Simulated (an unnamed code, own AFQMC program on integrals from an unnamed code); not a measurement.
**AlSiH (singlet): AFQMC on the coupled-cluster ladder at distance Si1–Al2 = 2.831 Å, 6-31G**

How near does AFQMC come to the top of the ladder for AlSiH (singlet)?

The runs use the unnamed code, Gaussian basis, and an in-house AFQMC program on its integrals; all values are calculated; 6-31G, frozen cores.

To be run: Full CI; PBE (unrestricted); CCSD(T) on RHF; r2SCAN (unrestricted); PBE0 (unrestricted); B3LYP (unrestricted); Full CI; CCSDT(Q) on RHF; wB97M-V (unrestricted); CCSDTQ on RHF; B2PLYP (unrestricted); Phaseless AFQMC, CISD trial on RHF; Phaseless AFQMC, single-determinant trial on RHF; Free-projection AFQMC, CISD trial on RHF; Phaseless AFQMC, single-determinant trial on RHF; UHF; CCSD(T) on UHF; Full CI in the symmetry of the determinant; CCSDT(Q) on UHF; CCSDTQ on UHF; Phaseless AFQMC, CISD trial on UHF; Phaseless AFQMC, single-determinant trial on UHF; Free-projection AFQMC, CISD trial on UHF.

7 further runs of the same task are left out: 1 for a known fault of the program, 6 that didn't finish.

## Step 1: What is computed

The geometry derives from a PBE0/def2-TZVP stationary point (not a proven minimum). One bond is set to the value named and the two fragments are kept rigid.

3 atoms, charge 0, spin multiplicity 1.

Atoms are counted from 1 here; the program's logs count them from 0.

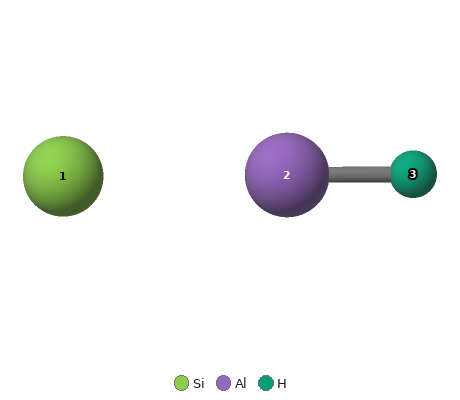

The structure; silicon green, aluminium purple, hydrogen teal; atoms are numbered from 1 in the order of the file.

## Step 2: Full CI

Input file in.yaml:

```yaml
crystal:
  periodic: [false, false, false]
  atoms:
    - {symbol: Si, position_ang: [0.000000, 0.000000, 2.418935]}
    - {symbol: Al, position_ang: [0.000000, 0.000000, -0.412065]}
    - {symbol: H, position_ang: [0.000000, 0.000000, -2.006871]}
basis:
  gaussian: {orbitals: 6-31G}
correlation: {method: fci, electrons: outside_noble_gas}
```

The run is started by

```
$ dft run in.yaml --threads 1 --pin off --events-out ev --progress --plain --max-ram 16896MiB --backend cuda --devices 0, --max-vram 18GiB
```

Standard output, cut to the lines that bear on the results:

```text
Functional definition: HF
  name "HF"
  cite "Fock, Z. Phys. 61, 126 (1930) doi:10.1007/BF01340294"
  parent pbe
[...]
544 factors; integrals over basis functions are off by at most 1.2e-7 eV
[...]
mean field -14455.55504006 eV, -531.2318493952 hartree, gradient 1.9e-6 eV, S^2 0.000000; 4 other end points of the search recorded, 0 dependent functions left out; unrestricted orbitals would lower it
10 core orbitals not correlated: weight in the atoms' cores, before any rotation towards them, 1.000 or more for the frozen orbitals, at most 0.000 for the correlated occupied ones
reference -14455.55504006 eV, -531.2318493952 hartree; 4, 4 occupied and 14, 14 virtual orbitals, 544 factors
state -14458.58516109 eV, -531.3432042892 hartree
Total energy: -14458.58516109 eV, -531.3432042892 hartree
```

Wall time 15 s (1 × NVIDIA H100 80GB HBM3 with 1 thread of AMD EPYC 7R13 (Zen 3), shared host); peak host memory 1.5 GiB.

From the report: 2,341,648 determinants, symmetry A1.

## Step 3: PBE (unrestricted)

Edit in.yaml of step 2 so:

```diff
@@ -8,2 +8,4 @@
   gaussian: {orbitals: 6-31G}
-correlation: {method: fci, electrons: outside_noble_gas}
+magnetization: {spin_polarized: true, initial_magnetization: 0}
+hamiltonian: {xc: {name: PBE}}
+output: {orbitals: {seedname: orbitals}}
```

The run is started by

```
$ dft run in.yaml --threads 1 --pin off --events-out ev --progress --plain --max-ram 5632MiB --backend cpu
```

Standard output, cut to the lines that bear on the results:

```text
Functional definition: PBE
  name "PBE"
  cite "Perdew, Burke & Ernzerhof, Phys. Rev. Lett. 77, 3865 (1996) doi:10.1103/PhysRevLett.77.3865"
  parent pbe
[...]
310 factors; integrals over basis functions are off by at most 1.4e-4 eV
[...]
mean field -14478.16775723 eV, -532.0628514238 hartree, gradient 2.7e-5 eV, S^2 1.000001; 10 other end points of the search recorded, 0 dependent functions left out
reference -14478.16779331 eV, -532.0628527497 hartree; 14, 14 occupied and 14, 14 virtual orbitals, 310 factors
Total energy: -14478.16779331 eV, -532.0628527497 hartree
```

It took 3.7 s on 1 thread of AMD EPYC 7R13 (Zen 3), shared host; peak memory 1.5 GiB.

From the report: ⟨S²⟩ of the determinant 1.000 (pure singlet: 0.00). The determinant is far from a pure spin state, so its energy mixes those of several spin states (harmless only where they are near-degenerate, as at dissociation).

## Step 4: CCSD(T) on RHF

Edit in.yaml of step 3 so:

```diff
@@ -8,4 +8,3 @@
   gaussian: {orbitals: 6-31G}
-magnetization: {spin_polarized: true, initial_magnetization: 0}
-hamiltonian: {xc: {name: PBE}}
-output: {orbitals: {seedname: orbitals}}
+magnetization: {spin_polarized: false}
+correlation: {method: ccsd_t, electrons: outside_noble_gas, hamiltonian_folder: ham}
```

The run is started by

```
$ dft run in.yaml --threads 1 --pin off --events-out ev --progress --plain --max-ram 16896MiB --backend cuda --devices 0, --max-vram 18GiB
```

Standard output, cut to the lines that bear on the results:

```text
Functional definition: HF
  name "HF"
  cite "Fock, Z. Phys. 61, 126 (1930) doi:10.1007/BF01340294"
  parent pbe
[...]
310 factors; integrals over basis functions are off by at most 1.4e-4 eV
[...]
mean field -14455.55498763 eV, -531.2318474685 hartree, gradient 2.8e-6 eV, S^2 0.000000; 4 other end points of the search recorded, 0 dependent functions left out; unrestricted orbitals would lower it
[...]
reference -14455.55498763 eV, -531.2318474685 hartree; 4, 4 occupied and 14, 14 virtual orbitals, 310 factors
second order -1.89298806 eV of doubles, -0.00000000 eV of singles
cycle   1  -2.33415402 eV  change   -4.4e-1 eV  update   1.2e-1
[...]
cycle  16  -2.77562477 eV  change    2.0e-7 eV  update   4.3e-6
perturbative correction -0.12280255 eV, -0.0045129105 hartree
Total energy: -14458.45341495 eV, -531.3383627079 hartree
```

Run time: 3.8 s. Hardware: 1 × NVIDIA H100 80GB HBM3 with 1 thread of AMD EPYC 7R13 (Zen 3), shared host; peak host memory 1.5 GiB.

From the report: correlation -2.8984 eV; T1 0.075; largest double amplitude 0.18.

This run also writes the integrals to the folder ham.

## Step 5: r2SCAN (unrestricted)

Edit in.yaml of step 4 so:

```diff
@@ -8,3 +8,3 @@
   gaussian: {orbitals: 6-31G}
-magnetization: {spin_polarized: false}
-correlation: {method: ccsd_t, electrons: outside_noble_gas, hamiltonian_folder: ham}
+magnetization: {spin_polarized: true, initial_magnetization: 0}
+hamiltonian: {xc: {name: r2SCAN}}
```

The run is started by

```
$ dft run in.yaml --threads 1 --pin off --events-out ev --progress --plain --max-ram 5632MiB --backend cpu
```

Standard output, cut to the lines that bear on the results:

```text
Functional definition: r2SCAN
  name "r2SCAN"
  cite "Furness, Kaplan, Ning, Perdew & Sun, J. Phys. Chem. Lett. 11, 8208 (2020) doi:10.1021/acs.jpclett.0c02405"
  cite "Furness, Kaplan, Ning, Perdew & Sun, J. Phys. Chem. Lett. 11, 9248 (2020) doi:10.1021/acs.jpclett.0c03077"
  parent r2scan
[...]
310 factors; integrals over basis functions are off by at most 1.4e-4 eV
[...]
mean field -14484.24465134 eV, -532.2861731630 hartree, gradient 1.3e-5 eV, S^2 1.000002; 13 other end points of the search recorded, 0 dependent functions left out
reference -14484.24466611 eV, -532.2861737060 hartree; 14, 14 occupied and 14, 14 virtual orbitals, 310 factors
Total energy: -14484.24466611 eV, -532.2861737060 hartree
```

It took 8 s on 1 thread of AMD EPYC 7R13 (Zen 3), shared host; peak memory 1.5 GiB.

From the report: ⟨S²⟩ of the determinant 1.000 (pure singlet: 0.00). The determinant is far from a pure spin state, so its energy mixes those of several spin states (harmless only where they are near-degenerate, as at dissociation).

## Step 6: PBE0 (unrestricted)

Edit in.yaml of step 5 so:

```diff
@@ -9,2 +9,3 @@
 magnetization: {spin_polarized: true, initial_magnetization: 0}
-hamiltonian: {xc: {name: r2SCAN}}
+hamiltonian: {xc: {name: PBE0}}
+output: {orbitals: {seedname: orbitals}}
```

Launched as before.

Standard output, cut to the lines that bear on the results:

```text
Functional definition: PBE0
  name "PBE0"
  cite "Adamo & Barone, J. Chem. Phys. 110, 6158 (1999) doi:10.1063/1.478522"
  cite "Perdew, Burke & Ernzerhof, Phys. Rev. Lett. 77, 3865 (1996) doi:10.1103/PhysRevLett.77.3865"
  parent pbe
[...]
310 factors; integrals over basis functions are off by at most 1.4e-4 eV
[...]
mean field -14479.31793198 eV, -532.1051195662 hartree, gradient 9.2e-6 eV, S^2 1.000000; 6 other end points of the search recorded, 0 dependent functions left out
reference -14479.31795909 eV, -532.1051205622 hartree; 14, 14 occupied and 14, 14 virtual orbitals, 310 factors
Total energy: -14479.31795909 eV, -532.1051205622 hartree
```

Wall time 2.8 s (1 thread of AMD EPYC 7R13 (Zen 3), shared host); peak memory 1.5 GiB.

From the report: ⟨S²⟩ of the determinant 1.000 (pure singlet: 0.00). The determinant is far from a pure spin state, so its energy mixes those of several spin states (harmless only where they are near-degenerate, as at dissociation).

## Step 7: B3LYP (unrestricted)

Edit in.yaml of step 6 so:

```diff
@@ -9,3 +9,2 @@
 magnetization: {spin_polarized: true, initial_magnetization: 0}
-hamiltonian: {xc: {name: PBE0}}
-output: {orbitals: {seedname: orbitals}}
+hamiltonian: {xc: {name: B3LYP}}
```

Same command.

Standard output, cut to the lines that bear on the results:

```text
Functional definition: B3LYP
  name "B3LYP"
  cite "Stephens, Devlin, Chabalowski & Frisch, J. Phys. Chem. 98, 11623 (1994) doi:10.1021/j100096a001"
  cite "Becke, Phys. Rev. A 38, 3098 (1988) doi:10.1103/PhysRevA.38.3098"
  cite "Lee, Yang & Parr, Phys. Rev. B 37, 785 (1988) doi:10.1103/PhysRevB.37.785"
  cite "Vosko, Wilk & Nusair, Can. J. Phys. 58, 1200 (1980) doi:10.1139/p80-159"
[...]
310 factors; integrals over basis functions are off by at most 1.4e-4 eV
[...]
mean field -14486.97640909 eV, -532.3865634088 hartree, gradient 2.4e-5 eV, S^2 1.000000; 10 other end points of the search recorded, 0 dependent functions left out
reference -14486.97662021 eV, -532.3865711673 hartree; 14, 14 occupied and 14, 14 virtual orbitals, 310 factors
Total energy: -14486.97662021 eV, -532.3865711673 hartree
```

It took 3.1 s on 1 thread of AMD EPYC 7R13 (Zen 3), shared host; peak memory 1.5 GiB.

From the report: ⟨S²⟩ of the determinant 1.000 (pure singlet: 0.00). The determinant is far from a pure spin state, so its energy mixes those of several spin states (harmless only where they are near-degenerate, as at dissociation).

## Step 8: Full CI

Input file in.yaml:

```yaml
hamiltonian:
  integrals:
    folder: ../ham
correlation: {method: fci}
```

The run is started by

```
$ dft run in.yaml --threads 1 --pin off --events-out ev --progress --plain --max-ram 16896MiB --backend cuda --devices 0, --max-vram 18GiB
```

Standard output:

```text
Functional definition: HF
  name "HF"
  cite "Fock, Z. Phys. 61, 126 (1930) doi:10.1007/BF01340294"
  parent pbe
  exchange = exact_x
  correlation = 0
reference -14455.55498763 eV, -531.2318474685 hartree; 4, 4 occupied and 14, 14 virtual orbitals, 310 factors
state -14458.58510702 eV, -531.3432023021 hartree
Total energy: -14458.58510702 eV, -531.3432023021 hartree
```

It took 14 s on 1 × NVIDIA H100 80GB HBM3 with 1 thread of AMD EPYC 7R13 (Zen 3), shared host; peak host memory 1.5 GiB.

From the report: 2,341,648 determinants.

## Step 9: CCSDT(Q) on RHF

Input file in.yaml:

```yaml
crystal:
  periodic: [false, false, false]
  atoms:
    - {symbol: Si, position_ang: [0.000000, 0.000000, 2.418935]}
    - {symbol: Al, position_ang: [0.000000, 0.000000, -0.412065]}
    - {symbol: H, position_ang: [0.000000, 0.000000, -2.006871]}
basis:
  gaussian: {orbitals: 6-31G}
magnetization: {spin_polarized: false}
correlation: {method: ccsdt_q, electrons: outside_noble_gas}
```

The command is unchanged.

Standard output, cut to the lines that bear on the results:

```text
Functional definition: HF
  name "HF"
  cite "Fock, Z. Phys. 61, 126 (1930) doi:10.1007/BF01340294"
  parent pbe
[...]
544 factors; integrals over basis functions are off by at most 1.2e-7 eV
[...]
mean field -14455.55504006 eV, -531.2318493952 hartree, gradient 1.9e-6 eV, S^2 0.000000; 4 other end points of the search recorded, 0 dependent functions left out; unrestricted orbitals would lower it
[...]
reference -14455.55504006 eV, -531.2318493952 hartree; 4, 4 occupied and 14, 14 virtual orbitals, 544 factors
second order -1.89302015 eV of doubles, -0.00000000 eV of singles
cycle   1  -2.33415825 eV  change   -4.4e-1 eV  update   1.2e-1
[...]
cycle  28  -2.96519543 eV  change    4.7e-8 eV  update   2.3e-7
perturbative correction -0.05009533 eV, -0.0018409693 hartree
WARN: these amplitudes may be one of several solutions (largest doubles amplitude 0.52, level shift 0.00 eV)
Total energy: -14458.57033082 eV, -531.3426592867 hartree
```

It took 4.5 s on 1 × NVIDIA H100 80GB HBM3 with 1 thread of AMD EPYC 7R13 (Zen 3), shared host; peak host memory 1.5 GiB.

From the report: correlation -3.0153 eV; T1 0.071; largest double amplitude 0.52. The report flags that the cluster equations may have other roots.

## Step 10: wB97M-V (unrestricted)

Edit in.yaml of step 9 so:

```diff
@@ -8,3 +8,4 @@
   gaussian: {orbitals: 6-31G}
-magnetization: {spin_polarized: false}
-correlation: {method: ccsdt_q, electrons: outside_noble_gas}
+magnetization: {spin_polarized: true, initial_magnetization: 0}
+hamiltonian: {xc: {name: wB97M-V}}
+output: {orbitals: {seedname: orbitals}}
```

The run is started by

```
$ dft run in.yaml --threads 1 --pin off --events-out ev --progress --plain --max-ram 5632MiB --backend cpu
```

Standard output, cut to the lines that bear on the results:

```text
Functional definition: wB97M-V
  name "wB97M-V"
  cite "Mardirossian & Head-Gordon, J. Chem. Phys. 144, 214110 (2016) doi:10.1063/1.4952647"
  cite "Becke, J. Chem. Phys. 107, 8554 (1997) doi:10.1063/1.475007"
  cite "Vydrov & Van Voorhis, J. Chem. Phys. 133, 244103 (2010) doi:10.1063/1.3521275"
  # Of w^i u^j: cxij and so on, Table III.
[...]
  gx(w, u) = 1 - cx + cx01*u + cx10*w
[...]
310 factors; integrals over basis functions are off by at most 1.4e-4 eV
146 factors; integrals over basis functions are off by at most 6.7e-6 eV
[...]
mean field -14484.56844055 eV, -532.2980721970 hartree, gradient 7.1e-6 eV, S^2 1.000000; 7 other end points of the search recorded, 0 dependent functions left out
reference -14484.56847997 eV, -532.2980736457 hartree; 14, 14 occupied and 14, 14 virtual orbitals, 310 factors
Total energy: -14484.56847997 eV, -532.2980736457 hartree
```

It took 10 s on 1 thread of AMD EPYC 7R13 (Zen 3), shared host; peak memory 1.5 GiB.

From the report: ⟨S²⟩ of the determinant 1.000 (pure singlet: 0.00). The determinant is far from a pure spin state, so its energy mixes those of several spin states (harmless only where they are near-degenerate, as at dissociation).

## Step 11: CCSDTQ on RHF

Edit in.yaml of step 10 so:

```diff
@@ -8,4 +8,3 @@
   gaussian: {orbitals: 6-31G}
-magnetization: {spin_polarized: true, initial_magnetization: 0}
-hamiltonian: {xc: {name: wB97M-V}}
-output: {orbitals: {seedname: orbitals}}
+magnetization: {spin_polarized: false}
+correlation: {method: ccsdtq, electrons: outside_noble_gas}
```

The run is started by

```
$ dft run in.yaml --threads 1 --pin off --events-out ev --progress --plain --max-ram 16896MiB --backend cuda --devices 0, --max-vram 18GiB
```

Standard output, cut to the lines that bear on the results:

```text
Functional definition: HF
  name "HF"
  cite "Fock, Z. Phys. 61, 126 (1930) doi:10.1007/BF01340294"
  parent pbe
[...]
544 factors; integrals over basis functions are off by at most 1.2e-7 eV
[...]
mean field -14455.55504006 eV, -531.2318493952 hartree, gradient 1.9e-6 eV, S^2 0.000000; 4 other end points of the search recorded, 0 dependent functions left out; unrestricted orbitals would lower it
10 core orbitals not correlated: weight in the atoms' cores, before any rotation towards them, 1.000 or more for the frozen orbitals, at most 0.000 for the correlated occupied ones
reference -14455.55504006 eV, -531.2318493952 hartree; 4, 4 occupied and 14, 14 virtual orbitals, 544 factors
second order -1.89302015 eV of doubles, -0.00000000 eV of singles
cycle   1  -2.33415871 eV  change   -4.4e-1 eV  update   1.2e-1
[...]
cycle  33  -3.02593227 eV  change   -1.8e-7 eV  update   4.7e-7
WARN: these amplitudes may be one of several solutions (largest doubles amplitude 0.88, level shift 0.00 eV)
Total energy: -14458.58097233 eV, -531.3430503549 hartree
```

Wall time 6.5 s (1 × NVIDIA H100 80GB HBM3 with 1 thread of AMD EPYC 7R13 (Zen 3), shared host); peak host memory 1.5 GiB.

From the report: correlation -3.0259 eV; T1 0.068; largest double amplitude 0.88. The report flags that the cluster equations may have other roots.

[end of part 1 of 3]
